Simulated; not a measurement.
# MgS: the gap under uniform expansion and compression

Niningerite (MgS) (space group Fm3̄m, No. 225), a = 5.206 Å. The volume was set and the cell shape and atoms relaxed; bands by the unnamed code with r²SCAN. The gap is that between the band edges, searched over the whole zone.

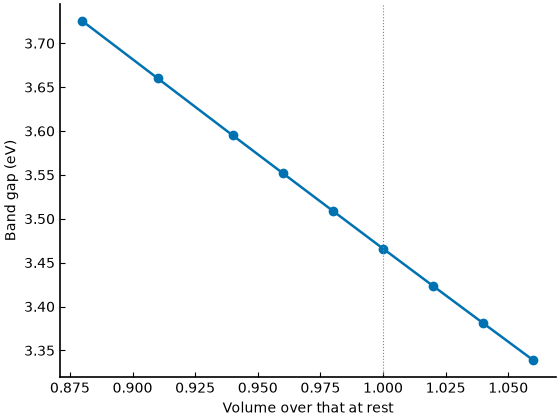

Around the cell at rest the gap narrows as the crystal expands: dE_g/d(ln V) is −2.1 eV, or 27 meV/GPa. r²SCAN as a rule gives gaps that are too small; their change with strain is more reliable.

Unless a measurement is named, the values are calculated.

Measured cost of this study's runs, whether or not they are used above (unnamed code, r2SCAN, MgS, 2 atoms, k-mesh 6×6×6, cutoff 500 eV), all on 4 threads of Arm Neoverse V1, shared host:

| run | dense mesh | runs | wall time |
| --- | --- | --- | --- |
| SCF | – | 10 | 0.68 to 1.2 s each |
| cell relaxation | – | 2 | 1.7 s each |
| SCF, dense-mesh levels and bands, from a saved state | 14×14×14 | 9 | 1.7 to 1.8 s each |
| SCF and states at listed k-points, from a saved state | – | 9 | 1.4 to 1.6 s each |

Each time is that of one step. Some steps read the files of earlier runs, which need not all be listed here.
